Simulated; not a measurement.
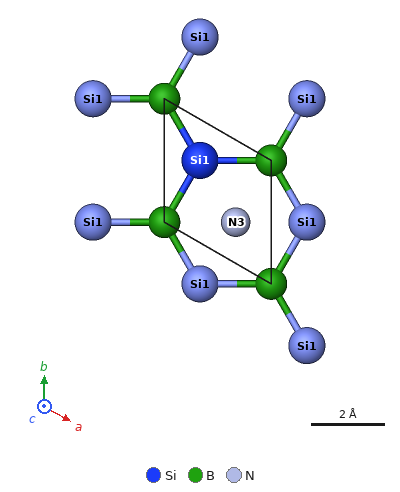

Fig. 1: The input geometry (ball-and-stick view of the cell of the calculation, along the c axis; neighbours outside the cell are drawn fainter; atoms are numbered from 1 in the order of the input).

# Run report: SiBN, geometry relaxation (part 1 of 2)

SiBN (P-6m2, 3 atoms in the cell), computed with DFT PBE, scalar-relativistic, plane waves, PAW, no spin polarisation.

The structure was made by a generator, so it may or may not be a known phase. Figures and captions count atoms from 1; the log counts them from 0 in places.

What the program printed
```
Engine: dft, aarch64-unknown-linux-gnu
Pseudopotentials: kind: paw
Pseudopotential: Si, paw, valence charge 4, recommended cutoff 420 eV (normal), Si.paw
Pseudopotential: B, paw, valence charge 3, recommended cutoff 420 eV (normal), B.paw
Pseudopotential: N, paw, valence charge 5, recommended cutoff 420 eV (normal), N.paw
Functional definition: PBE
  parameter kappa = 0.804
  parameter beta = 0.06672455060314922
  exchange = pbe_x(kappa = kappa, mu = beta*pi^2/3)
  correlation = pbe_c(beta = beta)
Crystal: 3 atoms, lattice volume = 31.359 Å³
Basis set: ecut = 420 eV, 611 PW (Γ), exchange–correlation on 48×48×48 points (8 copies of the dense FFT grid, shifted against one another)
Bands: 10, of which v1, the nominal top of the filled ones, is band 6 counted from 1 (5 counted from 0)
Symmetry: 12 space group operations
Space group: P-6m2 (ITA 187), of the structure as read, at distance tolerance 3.2e-5 Å
k-points: 296 of 4536 (time reversal used)
Non-local potential: Si, projectors of the file, l = 0: 2, l = 1: 2, l = 2: 2
Non-local potential: B, projectors of the file, l = 0: 2, l = 1: 2, l = 2: 1
Non-local potential: N, projectors of the file, l = 0: 2, l = 1: 2, l = 2: 1
PAW form: soft (Blöchl's): semilocal exchange-correlation on the pseudo side does not see the compensation charge
PAW one-centre angular grid: Si, 110 points (default); XC on 64 Gauss nodes
PAW one-centre angular grid: B, 110 points (default); XC on 64 Gauss nodes
PAW one-centre angular grid: N, 110 points (default); XC on 64 Gauss nodes
Initial density: superposition of atomic densities (neutral atoms: chi_scale 0, normalization atom), corrected by the library's trained network
Initial wavefunctions: pseudopotential atomic-orbital guess
Functional: x = pbe(κ = 0.804, μ = 0.2195149727645171), c = pbe(β = 0.06672455060314922)
SCF iter   1: F=—  HF=-1170.586006 eV  |F-HF|=—  |Δ(HF+E_count)|=         —  Δρ=4.46e-3  dr2=6.27e-3  ethr=1.77e-3  ⟨swp⟩=5.0  Hψ=20769  notcnv=0
preconditioner: auto → none  [metal: Δε(μ)=0.021 eV  Ē_g=9.757 eV  σ=0.100 eV  W_gap=0.12  n_scr=8 (ndim 8)  ℏωp=23.0 eV  f_vac=0.000  D(μ)=2.04/eV (n_scr^D=20)  sad-step TF]
SCF iter   2: F=—  HF=-1170.585625 eV  |F-HF|=—  |Δ(HF+E_count)|=   3.81e-4  Δρ=2.97e-3  dr2=3.20e-3  ethr=5.23e-5  ⟨swp⟩=1.0  Hψ=5328  notcnv=0
SCF iter   3: F=—  HF=-1170.585437 eV  |F-HF|=—  |Δ(HF+E_count)|=   1.88e-4  Δρ=4.10e-4  dr2=6.77e-5  ethr=2.66e-5  ⟨swp⟩=1.9  Hψ=3847  notcnv=0
SCF iter   4: F=—  HF=-1170.585432 eV  |F-HF|=—  |Δ(HF+E_count)|=   4.66e-6  Δρ=1.40e-4  dr2=4.88e-6  ethr=5.64e-7  ⟨swp⟩=2.5  Hψ=4508  notcnv=0
iter 5 did not close the SCF: its close was put off for the readings that it lacked (scf_convergence_deferred on its scf_iter line)
SCF iter   5: F=-1170.585433 eV  HF=-1170.585433 eV  |F-HF|=8.23e-9  |Δ(HF+E_count)|=   8.85e-7  Δρ=1.85e-5  dr2=5.57e-8  ethr=4.07e-8  ⟨swp⟩=2.1  Hψ=4654  notcnv=0
SCF iter   6: F=-1170.585433 eV  HF=-1170.585433 eV  |F-HF|=7.63e-9  |Δ(HF+E_count)|=   7.47e-9  Δρ=4.60e-6  dr2=1.01e-8  ethr=4.64e-10  ⟨swp⟩=6.0  Hψ=17022  notcnv=0
SCF 1 converged in 6 iterations: F = -1170.585433 eV  dr2 = 1.01e-8
  greatest PAW one-centre occupation: 0.844 electrons in one spin orbital (limit 2), on the N atom at site 2 (counted from 0), in its partial waves of l = 0
relax step   1: F+E_penalty+E_count = -1170.58543334 eV  Δ(F+E_penalty+E_count) = +0.000e0 eV  max|allowed force component| = 1.234e-16 eV/Å  Δτ_max = 0.0000 Å  P = -0.018 GPa  Ω = 31.359 Å³  (6 SCF iters, dr2 threshold 1.00e-7 eV, accepted)
Crystal: 3 atoms, lattice volume = 31.000 Å³
Initial density: handed on by an earlier stage of this run
Initial wavefunctions: those handed on with the density
iter 1 solved again at ethr=3.30e-6 eV; its pass at ethr=3.10e-3 eV (dr2=3.96e-4 eV) is discarded
SCF iter   1: F=—  HF=-1170.590006 eV  |F-HF|=—  |Δ(HF+E_count)|=         —  Δρ=1.94e-3  dr2=4.49e-4  ethr=3.30e-6  ⟨swp⟩=1.2  Hψ=22885  notcnv=0
preconditioner: auto → none  [metal: Δε(μ)=0.002 eV  Ē_g=9.816 eV  σ=0.100 eV  W_gap=0.01  n_scr=8 (ndim 8)  ℏωp=23.1 eV  f_vac=0.000  D(μ)=1.89/eV (n_scr^D=20)]
SCF iter   2: F=—  HF=-1170.589983 eV  |F-HF|=—  |Δ(HF+E_count)|=   2.32e-5  Δρ=7.96e-4  dr2=7.01e-5  ethr=3.30e-6  ⟨swp⟩=1.0  Hψ=2960  notcnv=0
SCF iter   3: F=—  HF=-1170.590003 eV  |F-HF|=—  |Δ(HF+E_count)|=   1.99e-5  Δρ=8.80e-5  dr2=1.06e-6  ethr=5.84e-7  ⟨swp⟩=1.1  Hψ=3105  notcnv=0
iter 4 did not close the SCF: its close was put off for the readings that it lacked (scf_convergence_deferred on its scf_iter line)
SCF iter   4: F=-1170.590004 eV  HF=-1170.590004 eV  |F-HF|=2.32e-9  |Δ(HF+E_count)|=   7.36e-7  Δρ=1.27e-5  dr2=3.15e-8  ethr=8.81e-9  ⟨swp⟩=2.2  Hψ=4435  notcnv=0
iter 5 did not close the SCF: its close was put off for the readings that it lacked (scf_convergence_deferred on its scf_iter line)
SCF iter   5: F=-1170.590004 eV  HF=-1170.590004 eV  |F-HF|=2.94e-10  |Δ(HF+E_count)|=   5.02e-9  Δρ=1.49e-6  dr2=5.13e-10  ethr=2.63e-10  ⟨swp⟩=2.7  Hψ=4722  notcnv=0
SCF iter   6: F=-1170.590004 eV  HF=-1170.590004 eV  |F-HF|=3.18e-12  |Δ(HF+E_count)|=  6.48e-11  Δρ=2.24e-7  dr2=1.43e-11  ethr=4.27e-12  ⟨swp⟩=4.0  Hψ=13700  notcnv=0
SCF 2 converged in 6 iterations: F = -1170.590004 eV  dr2 = 1.43e-11
relax step   2: F+E_penalty+E_count = -1170.59000357 eV  Δ(F+E_penalty+E_count) = -4.570e-3 eV  max|allowed force component| = 3.007e-16 eV/Å  Δτ_max = 0.0000 Å  P = +0.510 GPa  Ω = 31.000 Å³  energy of the carried Pulay correction = +8.082e-4 eV  (6 SCF iters, dr2 threshold 3.00e-7 eV, accepted)
Crystal: 3 atoms, lattice volume = 31.087 Å³
iter 1 solved again at ethr=5.71e-7 eV; its pass at ethr=3.10e-3 eV (dr2=6.85e-5 eV) is discarded
SCF iter   1: F=—  HF=-1170.589972 eV  |F-HF|=—  |Δ(HF+E_count)|=         —  Δρ=3.67e-4  dr2=6.89e-5  ethr=5.71e-7  ⟨swp⟩=1.6  Hψ=20349  notcnv=0
preconditioner: auto → none  [metal: Δε(μ)=0.007 eV  Ē_g=9.800 eV  σ=0.100 eV  W_gap=0.04  n_scr=8 (ndim 8)  ℏωp=23.1 eV  f_vac=0.000  D(μ)=1.89/eV (n_scr^D=20)]
SCF iter   2: F=—  HF=-1170.589969 eV  |F-HF|=—  |Δ(HF+E_count)|=   3.73e-6  Δρ=1.84e-4  dr2=1.72e-5  ethr=5.71e-7  ⟨swp⟩=1.0  Hψ=2960  notcnv=0
iter 3 did not close the SCF: its close was put off for the readings that it lacked (scf_convergence_deferred on its scf_iter line)
SCF iter   3: F=-1170.589966 eV  HF=-1170.589966 eV  |F-HF|=1.48e-7  |Δ(HF+E_count)|=   2.90e-6  Δρ=2.62e-5  dr2=2.75e-7  ethr=1.43e-7  ⟨swp⟩=1.0  Hψ=2993  notcnv=0
iter 4 did not close the SCF: its close was put off for the readings that it lacked (scf_convergence_deferred on its scf_iter line)
SCF iter   4: F=-1170.589966 eV  HF=-1170.589966 eV  |F-HF|=6.42e-9  |Δ(HF+E_count)|=   3.08e-8  Δρ=6.88e-6  dr2=6.25e-9  ethr=2.29e-9  ⟨swp⟩=2.7  Hψ=4384  notcnv=0
iter 5 did not close the SCF: its close was put off for the readings that it lacked (scf_convergence_deferred on its scf_iter line)
SCF iter   5: F=-1170.589966 eV  HF=-1170.589966 eV  |F-HF|=1.90e-10  |Δ(HF+E_count)|=   7.22e-9  Δρ=8.46e-7  dr2=2.66e-10  ethr=5.21e-11  ⟨swp⟩=2.4  Hψ=4725  notcnv=0
SCF iter   6: F=-1170.589966 eV  HF=-1170.589966 eV  |F-HF|=4.09e-12  |Δ(HF+E_count)|=  5.00e-11  Δρ=1.68e-7  dr2=8.17e-12  ethr=2.22e-12  ⟨swp⟩=4.2  Hψ=13236  notcnv=0
SCF 3 converged in 6 iterations: F = -1170.589966 eV  dr2 = 8.17e-12
relax step   3: F+E_penalty+E_count = -1170.58996580 eV  Δ(F+E_penalty+E_count) = +3.777e-5 eV  max|allowed force component| = 3.007e-16 eV/Å  Δτ_max = 0.0000 Å  P = +0.163 GPa  Ω = 31.087 Å³  energy of the carried Pulay correction = +6.138e-4 eV  (6 SCF iters, dr2 threshold 3.00e-7 eV, accepted)
Crystal: 3 atoms, lattice volume = 31.115 Å³
iter 1 solved again at ethr=2.00e-7 eV; its pass at ethr=3.10e-3 eV (dr2=2.40e-5 eV) is discarded
SCF iter   1: F=—  HF=-1170.589921 eV  |F-HF|=—  |Δ(HF+E_count)|=         —  Δρ=2.21e-4  dr2=2.47e-5  ethr=2.00e-7  ⟨swp⟩=1.0  Hψ=19850  notcnv=0
preconditioner: auto → none  [metal: Δε(μ)=0.007 eV  Ē_g=9.793 eV  σ=0.100 eV  W_gap=0.04  n_scr=8 (ndim 8)  ℏωp=23.1 eV  f_vac=0.000  D(μ)=1.89/eV (n_scr^D=20)]
SCF iter   2: F=—  HF=-1170.589924 eV  |F-HF|=—  |Δ(HF+E_count)|=   3.03e-6  Δρ=1.06e-4  dr2=5.69e-6  ethr=2.00e-7  ⟨swp⟩=1.0  Hψ=2966  notcnv=0
iter 3 did not close the SCF: its close was put off for the readings that it lacked (scf_convergence_deferred on its scf_iter line)
SCF iter   3: F=-1170.589923 eV  HF=-1170.589923 eV  |F-HF|=7.07e-8  |Δ(HF+E_count)|=   1.10e-6  Δρ=1.58e-5  dr2=1.09e-7  ethr=4.74e-8  ⟨swp⟩=1.0  Hψ=2974  notcnv=0
iter 4 did not close the SCF: its close was put off for the readings that it lacked (scf_convergence_deferred on its scf_iter line)
SCF iter   4: F=-1170.589923 eV  HF=-1170.589923 eV  |F-HF|=2.04e-9  |Δ(HF+E_count)|=   7.15e-9  Δρ=4.19e-6  dr2=2.56e-9  ethr=9.05e-10  ⟨swp⟩=2.5  Hψ=4225  notcnv=0
iter 5 did not close the SCF: its close was put off for the readings that it lacked (scf_convergence_deferred on its scf_iter line)
SCF iter   5: F=-1170.589923 eV  HF=-1170.589923 eV  |F-HF|=6.64e-11  |Δ(HF+E_count)|=   2.55e-9  Δρ=4.58e-7  dr2=8.87e-11  ethr=2.13e-11  ⟨swp⟩=2.4  Hψ=4687  notcnv=0
SCF iter   6: F=-1170.589923 eV  HF=-1170.589923 eV  |F-HF|=0.00e0  |Δ(HF+E_count)|=  1.91e-11  Δρ=4.19e-8  dr2=3.37e-13  ethr=1.00e-12  ⟨swp⟩=4.3  Hψ=12768  notcnv=0
SCF 4 converged in 6 iterations: F = -1170.589923 eV  dr2 = 3.37e-13
relax step   4: F+E_penalty+E_count = -1170.58992339 eV  Δ(F+E_penalty+E_count) = +4.241e-5 eV  max|allowed force component| = 4.564e-16 eV/Å  Δτ_max = 0.0000 Å  P = +0.002 GPa  Ω = 31.115 Å³  energy of the carried Pulay correction = +5.529e-4 eV  (6 SCF iters, dr2 threshold 1.24e-7 eV, accepted)
Initial wavefunctions: pseudopotential atomic-orbital guess (no wavefunctions were taken with the density)
iter 1 solved again at ethr=5.48e-7 eV; its pass at ethr=3.10e-3 eV (dr2=6.58e-5 eV) is discarded
SCF iter   1: F=—  HF=-1170.589455 eV  |F-HF|=—  |Δ(HF+E_count)|=         —  Δρ=6.08e-5  dr2=1.33e-7  ethr=5.48e-7  ⟨swp⟩=2.0  Hψ=27813  notcnv=0
preconditioner: auto → none  [metal: Δε(μ)=0.008 eV  Ē_g=9.793 eV  σ=0.100 eV  W_gap=0.04  n_scr=8 (ndim 8)  ℏωp=23.1 eV  f_vac=0.000  D(μ)=1.89/eV (n_scr^D=20)]
SCF iter   2: F=—  HF=-1170.589464 eV  |F-HF|=—  |Δ(HF+E_count)|=   8.60e-6  Δρ=3.02e-5  dr2=3.08e-8  ethr=1.11e-9  ⟨swp⟩=2.1  Hψ=4737  notcnv=0
SCF iter   3: F=—  HF=-1170.589464 eV  |F-HF|=—  |Δ(HF+E_count)|=   1.99e-7  Δρ=1.71e-6  dr2=3.10e-10  ethr=2.57e-10  ⟨swp⟩=2.0  Hψ=4721  notcnv=0
iter 4 did not close the SCF: its close was put off for the readings that it lacked (scf_convergence_deferred on its scf_iter line)
SCF iter   4: F=-1170.589464 eV  HF=-1170.589464 eV  |F-HF|=2.27e-13  |Δ(HF+E_count)|=  5.41e-10  Δρ=2.96e-7  dr2=1.99e-11  ethr=2.58e-12  ⟨swp⟩=2.1  Hψ=4704  notcnv=0
iter 5 did not close the SCF: its close was put off for the readings that it lacked (scf_convergence_deferred on its scf_iter line)
SCF iter   5: F=-1170.589464 eV  HF=-1170.589464 eV  |F-HF|=6.82e-13  |Δ(HF+E_count)|=  8.41e-12  Δρ=7.17e-8  dr2=1.47e-12  ethr=1.00e-12  ⟨swp⟩=1.0  Hψ=2960  notcnv=0
iter 6 did not close the SCF: its close was put off for the readings that it lacked (scf_convergence_deferred on its scf_iter line)
SCF iter   6: F=-1170.589464 eV  HF=-1170.589464 eV  |F-HF|=2.27e-13  |Δ(HF+E_count)|=    0.00e0  Δρ=1.29e-8  dr2=2.89e-14  ethr=1.00e-12  ⟨swp⟩=1.0  Hψ=2960  notcnv=0
iter 7 did not close the SCF: its close was put off for the readings that it lacked (scf_convergence_deferred on its scf_iter line)
SCF iter   7: F=-1170.589464 eV  HF=-1170.589464 eV  |F-HF|=2.27e-13  |Δ(HF+E_count)|=  2.27e-13  Δρ=2.31e-9  dr2=1.58e-15  ethr=1.00e-12  ⟨swp⟩=1.0  Hψ=2960  notcnv=0
SCF iter   8: F=-1170.589464 eV  HF=-1170.589464 eV  |F-HF|=0.00e0  |Δ(HF+E_count)|=  2.27e-13  Δρ=4.34e-10  dr2=3.10e-17  ethr=1.00e-12  ⟨swp⟩=2.3  Hψ=8803  notcnv=0
SCF 5 converged in 8 iterations: F = -1170.589464 eV  dr2 = 3.10e-17
relax step   5: F+E_penalty+E_count = -1170.58946420 eV  Δ(F+E_penalty+E_count) = +4.592e-4 eV  max|allowed force component| = 3.207e-16 eV/Å  Δτ_max = 0.0000 Å  P = -0.020 GPa  Ω = 31.115 Å³  stress off target by 6.55e-2 GPa  SCF on the basis re-selected at this cell (its energy is not comparable with the rows above)  (8 SCF iters)
basis re-selected at this cell: Δ(F+E_penalty+E_count) = +4.592e-4 eV, ΔP = -0.022 GPa vs the last step (what re-selecting the basis moved, of the pressure what is left beyond the Pulay correction that the steps carried, after the strain that the cell walked since its last selection, with what the two solves' SCF thresholds leave and, on support functions, any second-order correction that the steps lacked; it is no measure of the basis error at this ecutwfc). This SCF's stress stands 6.55e-2 GPa from its target on what of the cell is left free (relax.cell.stress_tol is 5.00e-2 GPa) and its largest allowed force component is 3.21e-16 eV/Å (relax.f_tol is 1.00e-2 eV/Å): not within both, so this SCF does not close the relaxation
Crystal: 3 atoms, lattice volume = 31.106 Å³
iter 1 solved again at ethr=1.20e-9 eV; its pass at ethr=3.10e-3 eV (dr2=1.44e-7 eV) is discarded
```

Run time: the PBE cell relaxation behind this (3 atoms in its input) took 76 s of wall time on one thread of Arm Neoverse V2, with a peak memory of 0.43 GiB. Launch command: `dft run input.yaml --threads 1 --pin off --max-ram 2560MiB --backend cpu --events-out ev --progress --plain --runs-dir out`. The host was shared with other jobs. The program was a development build.
